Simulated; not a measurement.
**CH$_{6}$AlBS: molecular dynamics (part 1 of 2)**

The run: molecular dynamics of CH$_{6}$AlBS. Method and program: RKS PBE-d3bjatm/def2-SVP.

The geometry comes from this level: PBE0-D4/def2-TZVP. Figures and captions count atoms from 1; the log counts them from 0 in places.

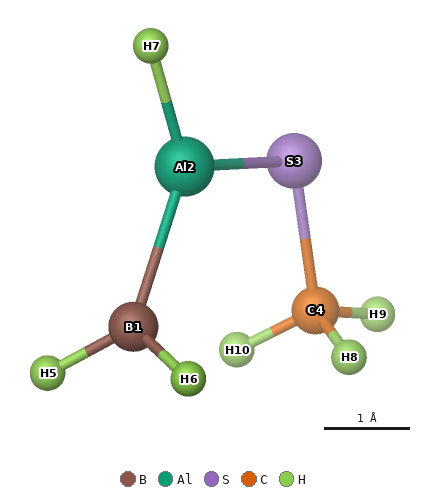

**Figure 1.** The input geometry (ball-and-stick view, seen at a tilt; atoms are numbered from 1 in the order of the input). Sticks mark near contacts.

## The input
```yaml
crystal:
  periodic: [false, false, false]
  atoms:
    - {symbol: B, position_ang: [-1.183589, 1.057048, -1.116851]}
    - {symbol: Al, position_ang: [0.904646, 1.076109, -0.747081]}
    - {symbol: S, position_ang: [1.745834, -0.383163, 0.639240]}
    - {symbol: C, position_ang: [0.286013, -1.334920, 1.174308]}
    - {symbol: H, position_ang: [-1.676646, 0.423215, -2.008089]}
    - {symbol: H, position_ang: [-1.967136, 1.667270, -0.443895]}
    - {symbol: H, position_ang: [1.965372, 2.066575, -1.390927]}
    - {symbol: H, position_ang: [-0.485847, -0.685422, 1.585124]}
    - {symbol: H, position_ang: [0.617237, -2.015676, 1.957616]}
    - {symbol: H, position_ang: [-0.122686, -1.922237, 0.353353]}
basis:
  gaussian: {orbitals: def2-SVP}
hamiltonian: {xc: {name: PBE}, dispersion: d3bjatm}
md: {timestep: 1 fs, n_steps: 50, ensemble: nvt_nose_hoover, temperature: 1000, initial_velocities: maxwell_boltzmann, seed: 8}
```

Hardware: 2 threads of Intel Xeon @ 2.50GHz, 11 GiB of memory available, shared host.

Launch command:
```bash
dft run in.yaml --threads 2 --pin off --events-out ev --progress --plain --max-ram 4352MiB
```

## What the program printed
```
Functional definition: PBE
  name "PBE"
  cite "Perdew, Burke & Ernzerhof, Phys. Rev. Lett. 77, 3865 (1996) doi:10.1103/PhysRevLett.77.3865"
  parent pbe
  parameter kappa = 0.804
  parameter beta = 0.06672455060314922
  exchange = pbe_x(kappa = kappa, mu = beta*pi^2/3)
  correlation = pbe_c(beta = beta)
1058 factors; their error is unknown
mean field evaluation 1: about -19218.0832 eV, gradient 4.8e1 eV
mean field evaluation 2: about -19210.5432 eV, gradient 6.8e1 eV
mean field evaluation 4: about -19224.5680 eV, gradient 2.5e0 eV
mean field evaluation 8: about -19224.5934 eV, gradient 2.8e-1 eV
mean field evaluation 16: about -19224.5423 eV, gradient 1.6e-4 eV
mean field -19224.54225684 eV, -706.4888970759 hartree, gradient 2.9e-5 eV, S^2 0.000000; 0 other end points of the search recorded, 0 dependent functions left out
the calculation of the forces begins
reference -19224.54229740 eV, -706.4888985666 hartree; 23, 23 occupied and 71, 71 virtual orbitals, 1058 factors
md step     0: t =     0.00 fs  T =  1000.0 K  F+E_penalty+E_count = -19224.74488649 eV  E_kin = 1.034080 eV  conserved = -19223.71080650 eV  (27 SCF iters)
these checks for a lower state are left out or cut short: starts, cluster_reference, orbital_swaps, neighbouring_geometries, increment
1058 factors; their error is unknown
mean field -19224.52107019 eV, -706.4881184812 hartree, gradient 1.4e-5 eV, S^2 0.000000; 0 other end points of the search recorded, 0 dependent functions left out
the calculation of the forces begins
reference -19224.52111060 eV, -706.4881199662 hartree; 23, 23 occupied and 71, 71 virtual orbitals, 1058 factors
md step     1: t =     1.00 fs  T =   979.4 K  F+E_penalty+E_count = -19224.72352951 eV  E_kin = 1.012823 eV  conserved = -19223.71070686 eV  (27 SCF iters, 3 dispersion substeps)
[... from here on the SCF iterations and repeated set-up lines of each step are left out, up to the last step ...]
md step     2: t =     2.00 fs  T =   875.2 K  F+E_penalty+E_count = -19224.61275524 eV  E_kin = 0.905075 eV  conserved = -19223.70768730 eV  (28 SCF iters, 3 dispersion substeps)
md step     3: t =     3.00 fs  T =   731.2 K  F+E_penalty+E_count = -19224.45984433 eV  E_kin = 0.756143 eV  conserved = -19223.70373403 eV  (29 SCF iters, 3 dispersion substeps)
md step     4: t =     4.00 fs  T =   605.8 K  F+E_penalty+E_count = -19224.32735000 eV  E_kin = 0.626395 eV  conserved = -19223.70104686 eV  (29 SCF iters, 3 dispersion substeps)
md step     5: t =     5.00 fs  T =   538.1 K  F+E_penalty+E_count = -19224.25749083 eV  E_kin = 0.556488 eV  conserved = -19223.70119065 eV  (29 SCF iters, 3 dispersion substeps)
md step     6: t =     6.00 fs  T =   527.2 K  F+E_penalty+E_count = -19224.24863947 eV  E_kin = 0.545213 eV  conserved = -19223.70375401 eV  (30 SCF iters, 3 dispersion substeps)
md step     7: t =     7.00 fs  T =   539.2 K  F+E_penalty+E_count = -19224.26311897 eV  E_kin = 0.557612 eV  conserved = -19223.70602730 eV  (30 SCF iters, 3 dispersion substeps)
md step     8: t =     8.00 fs  T =   545.6 K  F+E_penalty+E_count = -19224.26869902 eV  E_kin = 0.564221 eV  conserved = -19223.70524584 eV  (28 SCF iters, 3 dispersion substeps)
md step     9: t =     9.00 fs  T =   554.0 K  F+E_penalty+E_count = -19224.27536126 eV  E_kin = 0.572829 eV  conserved = -19223.70360270 eV  (28 SCF iters, 3 dispersion substeps)
md step    10: t =    10.00 fs  T =   580.1 K  F+E_penalty+E_count = -19224.30364250 eV  E_kin = 0.599841 eV  conserved = -19223.70523632 eV  (29 SCF iters, 3 dispersion substeps)
md step    11: t =    11.00 fs  T =   606.1 K  F+E_penalty+E_count = -19224.33249747 eV  E_kin = 0.626758 eV  conserved = -19223.70760783 eV  (29 SCF iters, 3 dispersion substeps)
md step    12: t =    12.00 fs  T =   602.8 K  F+E_penalty+E_count = -19224.32886170 eV  E_kin = 0.623315 eV  conserved = -19223.70790727 eV  (28 SCF iters, 3 dispersion substeps)
md step    13: t =    13.00 fs  T =   564.4 K  F+E_penalty+E_count = -19224.28735594 eV  E_kin = 0.583597 eV  conserved = -19223.70664296 eV  (29 SCF iters, 3 dispersion substeps)
md step    14: t =    14.00 fs  T =   509.5 K  F+E_penalty+E_count = -19224.22786875 eV  E_kin = 0.526820 eV  conserved = -19223.70446340 eV  (29 SCF iters, 3 dispersion substeps)
md step    15: t =    15.00 fs  T =   469.0 K  F+E_penalty+E_count = -19224.18380177 eV  E_kin = 0.484947 eV  conserved = -19223.70280264 eV  (30 SCF iters, 3 dispersion substeps)
md step    16: t =    16.00 fs  T =   465.3 K  F+E_penalty+E_count = -19224.17977397 eV  E_kin = 0.481126 eV  conserved = -19223.70315728 eV  (30 SCF iters, 3 dispersion substeps)
md step    17: t =    17.00 fs  T =   492.3 K  F+E_penalty+E_count = -19224.20946022 eV  E_kin = 0.509108 eV  conserved = -19223.70549085 eV  (29 SCF iters, 3 dispersion substeps)
md step    18: t =    18.00 fs  T =   518.2 K  F+E_penalty+E_count = -19224.23750705 eV  E_kin = 0.535852 eV  conserved = -19223.70751296 eV  (28 SCF iters, 3 dispersion substeps)
md step    19: t =    19.00 fs  T =   518.0 K  F+E_penalty+E_count = -19224.23527811 eV  E_kin = 0.535653 eV  conserved = -19223.70627214 eV  (29 SCF iters, 3 dispersion substeps)
md step    20: t =    20.00 fs  T =   507.7 K  F+E_penalty+E_count = -19224.22088666 eV  E_kin = 0.524974 eV  conserved = -19223.70339403 eV  (30 SCF iters, 3 dispersion substeps)
md step    21: t =    21.00 fs  T =   522.9 K  F+E_penalty+E_count = -19224.23541157 eV  E_kin = 0.540678 eV  conserved = -19223.70310741 eV  (28 SCF iters, 3 dispersion substeps)
md step    22: t =    22.00 fs  T =   571.5 K  F+E_penalty+E_count = -19224.28659285 eV  E_kin = 0.591012 eV  conserved = -19223.70495826 eV  (29 SCF iters, 3 dispersion substeps)
md step    23: t =    23.00 fs  T =   627.1 K  F+E_penalty+E_count = -19224.34614985 eV  E_kin = 0.648425 eV  conserved = -19223.70825694 eV  (29 SCF iters, 3 dispersion substeps)
md step    24: t =    24.00 fs  T =   645.4 K  F+E_penalty+E_count = -19224.36535509 eV  E_kin = 0.667408 eV  conserved = -19223.70975686 eV  (29 SCF iters, 3 dispersion substeps)
md step    25: t =    25.00 fs  T =   607.5 K  F+E_penalty+E_count = -19224.32225898 eV  E_kin = 0.628179 eV  conserved = -19223.70719736 eV  (28 SCF iters, 3 dispersion substeps)
md step    26: t =    26.00 fs  T =   544.4 K  F+E_penalty+E_count = -19224.25226845 eV  E_kin = 0.562985 eV  conserved = -19223.70365249 eV  (28 SCF iters, 3 dispersion substeps)
md step    27: t =    27.00 fs  T =   503.2 K  F+E_penalty+E_count = -19224.20712567 eV  E_kin = 0.520317 eV  conserved = -19223.70236840 eV  (28 SCF iters, 3 dispersion substeps)
md step    28: t =    28.00 fs  T =   501.5 K  F+E_penalty+E_count = -19224.20589336 eV  E_kin = 0.518632 eV  conserved = -19223.70401711 eV  (28 SCF iters, 3 dispersion substeps)
md step    29: t =    29.00 fs  T =   518.5 K  F+E_penalty+E_count = -19224.22461853 eV  E_kin = 0.536194 eV  conserved = -19223.70645001 eV  (29 SCF iters, 3 dispersion substeps)
md step    30: t =    30.00 fs  T =   525.7 K  F+E_penalty+E_count = -19224.23030068 eV  E_kin = 0.543648 eV  conserved = -19223.70603431 eV  (29 SCF iters, 3 dispersion substeps)
md step    31: t =    31.00 fs  T =   531.4 K  F+E_penalty+E_count = -19224.23180140 eV  E_kin = 0.549536 eV  conserved = -19223.70307520 eV  (29 SCF iters, 3 dispersion substeps)
md step    32: t =    32.00 fs  T =   572.1 K  F+E_penalty+E_count = -19224.27179252 eV  E_kin = 0.591564 eV  conserved = -19223.70258626 eV  (30 SCF iters, 3 dispersion substeps)
md step    33: t =    33.00 fs  T =   656.7 K  F+E_penalty+E_count = -19224.35994417 eV  E_kin = 0.679055 eV  conserved = -19223.70503063 eV  (28 SCF iters, 3 dispersion substeps)
md step    34: t =    34.00 fs  T =   751.2 K  F+E_penalty+E_count = -19224.45943834 eV  E_kin = 0.776767 eV  conserved = -19223.70891149 eV  (27 SCF iters, 3 dispersion substeps)
md step    35: t =    35.00 fs  T =   800.5 K  F+E_penalty+E_count = -19224.51053182 eV  E_kin = 0.827741 eV  conserved = -19223.71139051 eV  (28 SCF iters, 3 dispersion substeps)
md step    36: t =    36.00 fs  T =   771.4 K  F+E_penalty+E_count = -19224.47598104 eV  E_kin = 0.797670 eV  conserved = -19223.70934285 eV  (28 SCF iters, 3 dispersion substeps)
md step    37: t =    37.00 fs  T =   688.2 K  F+E_penalty+E_count = -19224.38344888 eV  E_kin = 0.711641 eV  conserved = -19223.70514063 eV  (28 SCF iters, 3 dispersion substeps)
md step    38: t =    38.00 fs  T =   607.2 K  F+E_penalty+E_count = -19224.29490810 eV  E_kin = 0.627877 eV  conserved = -19223.70245348 eV  (27 SCF iters, 3 dispersion substeps)
md step    39: t =    39.00 fs  T =   566.2 K  F+E_penalty+E_count = -19224.25111476 eV  E_kin = 0.585543 eV  conserved = -19223.70294101 eV  (28 SCF iters, 3 dispersion substeps)
md step    40: t =    40.00 fs  T =   558.1 K  F+E_penalty+E_count = -19224.24395399 eV  E_kin = 0.577164 eV  conserved = -19223.70608011 eV  (28 SCF iters, 3 dispersion substeps)
md step    41: t =    41.00 fs  T =   540.4 K  F+E_penalty+E_count = -19224.22624905 eV  E_kin = 0.558847 eV  conserved = -19223.70862634 eV  (27 SCF iters, 3 dispersion substeps)
md step    42: t =    42.00 fs  T =   482.3 K  F+E_penalty+E_count = -19224.16243838 eV  E_kin = 0.498698 eV  conserved = -19223.70681963 eV  (27 SCF iters, 3 dispersion substeps)
md step    43: t =    43.00 fs  T =   409.5 K  F+E_penalty+E_count = -19224.08085802 eV  E_kin = 0.423436 eV  conserved = -19223.70217264 eV  (27 SCF iters, 3 dispersion substeps)
md step    44: t =    44.00 fs  T =   382.7 K  F+E_penalty+E_count = -19224.04991782 eV  E_kin = 0.395782 eV  conserved = -19223.70042370 eV  (28 SCF iters, 3 dispersion substeps)
md step    45: t =    45.00 fs  T =   421.0 K  F+E_penalty+E_count = -19224.09227902 eV  E_kin = 0.435383 eV  conserved = -19223.70480164 eV  (27 SCF iters, 3 dispersion substeps)
md step    46: t =    46.00 fs  T =   468.8 K  F+E_penalty+E_count = -19224.14398463 eV  E_kin = 0.484727 eV  conserved = -19223.70901284 eV  (29 SCF iters, 3 dispersion substeps)
md step    47: t =    47.00 fs  T =   471.2 K  F+E_penalty+E_count = -19224.14269785 eV  E_kin = 0.487274 eV  conserved = -19223.70719142 eV  (29 SCF iters, 3 dispersion substeps)
md step    48: t =    48.00 fs  T =   445.4 K  F+E_penalty+E_count = -19224.10986944 eV  E_kin = 0.460578 eV  conserved = -19223.70307877 eV  (30 SCF iters, 3 dispersion substeps)
md step    49: t =    49.00 fs  T =   444.6 K  F+E_penalty+E_count = -19224.10515103 eV  E_kin = 0.459760 eV  conserved = -19223.70119731 eV  (30 SCF iters, 3 dispersion substeps)
these checks for a lower state are left out or cut short: starts, cluster_reference, orbital_swaps, neighbouring_geometries, increment
1058 factors; their error is unknown
mean field -19223.95902545 eV, -706.4674637178 hartree, gradient 6.3e-6 eV, S^2 0.000000; 0 other end points of the search recorded, 0 dependent functions left out
the calculation of the forces begins
reference -19223.95906708 eV, -706.4674652477 hartree; 23, 23 occupied and 71, 71 virtual orbitals, 1058 factors
1058 factors; their error is unknown
mean field evaluation 416: about -19223.9590 eV, gradient 1.6e-2 eV
mean field -19223.95902545 eV, -706.4674637178 hartree, gradient 7.0e-6 eV, S^2 0.000000; 1 other end points of the search recorded, 0 dependent functions left out
the calculation of the forces begins
reference -19223.95906708 eV, -706.4674652477 hartree; 23, 23 occupied and 71, 71 virtual orbitals, 1058 factors
md step    50: t =    50.00 fs  T =   496.5 K  F+E_penalty+E_count = -19224.15799525 eV  E_kin = 0.513453 eV  conserved = -19223.70254636 eV  (27 SCF iters, 3 dispersion substeps)
```

The run behind this (10 atoms in its input) took 84 s of wall time on 2 threads of Intel Xeon Platinum 8259CL. The machine was shared with other jobs. The program was a development build.
